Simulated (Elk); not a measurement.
# CsBr: the dielectric function

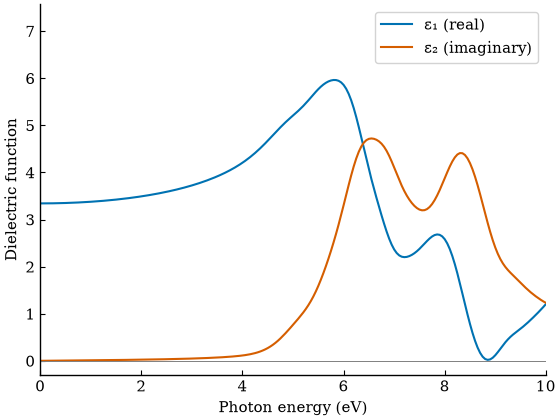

CsBr, cubic, space group Pm3̄m (No. 221), a = 4.286 Å. Elk computed the response with PBE, for independent particles, on a mesh of 10 × 10 × 10 k-points, with Lorentzian lines of 0.30 eV full width, widened afterwards by a Gaussian of 0.44 eV to dampen the ripples of the k-mesh.

With the ions held still, the dielectric constant at zero frequency is 3.34; its root, 1.83, is the refractive index between the lattice vibrations and the gap. ε₂ is largest at 6.6 eV, where it reaches 4.72, with a further clear peak at 8.3 eV. The smallest vertical gap on the mesh is 4.56 eV.

Weak waves in the curves can still stem from the k-mesh. The attraction between electron and hole is left out; with a gap this wide it binds excitons that shape the first part of a measured spectrum. Local fields are left out too. Since PBE tends to underestimate gaps, a measured spectrum probably starts at higher energy, and what the run absorbs below the true gap is an error of the functional.

Wall times in the study that this comes from, which may hold more runs than are used here (Elk, PBE, LAPW, CsBr, 2 atoms, k-mesh 10×10×10), all on 4 threads of Arm Neoverse V2, shared host:

| run | wall time |
| --- | --- |
| SCF | 8.3 s |
| independent-particle spectrum | 1.6 s |

Each time is that of one step. Some steps read the files of earlier runs, which need not all be listed here.
